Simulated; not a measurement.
# Bilayer GaSe: bands and energy distribution curves

Two sheets of GaSe, cut from the crystal (space group P6₃/mmc), with relaxed atoms (a = 3.742 Å in the plane). On the left, the states along lines of the zone; on the right, cuts at fixed wave vector, each scaled to its own maximum. Taken from a PBEsol calculation by the program (a plane-wave cutoff of 420 eV and 12 × 12 × 1 k-points). Zero is the highest filled state on the path.

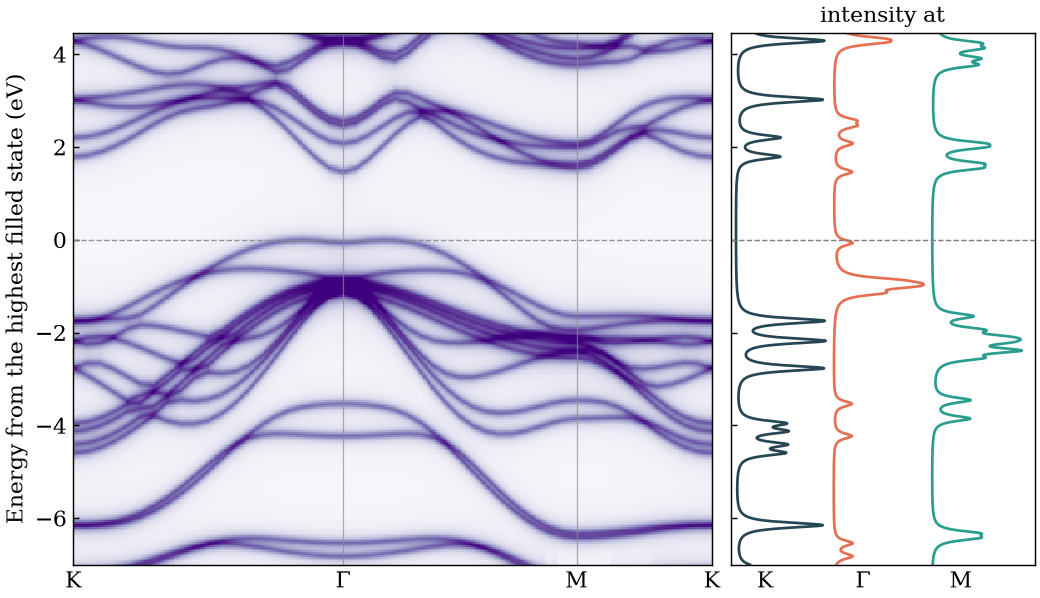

The highest filled state on the path lies between Γ and K, about 15 % of the way from Γ, the lowest empty one at Γ: an indirect gap of 1.47 eV, with 1.53 eV for the smallest vertical step, at Γ. The two differ so little that spin–orbit coupling, another lattice constant or another functional could make the gap direct. The curve at K has its uppermost filled peaks at −1.75, −2.18 and −2.77 eV.

For this picture levels are drawn 140 meV wide (full width at half height), and joined by number between the computed points, so a crossing can look like a narrow gap; dark means much weight. No photoemission matrix elements are included. Photoemission itself sees only the part below zero. Gaps from this functional are too small as a rule. Spin–orbit coupling is left out.

The run (SCF, states at listed k-points and DOS, PBEsol, GaSe, 8 atoms, k-mesh 12×12×1, cutoff 420 eV) took 38 s on 4 threads of Intel Xeon at 2.50GHz (Skylake/Cascade Lake), shared host.
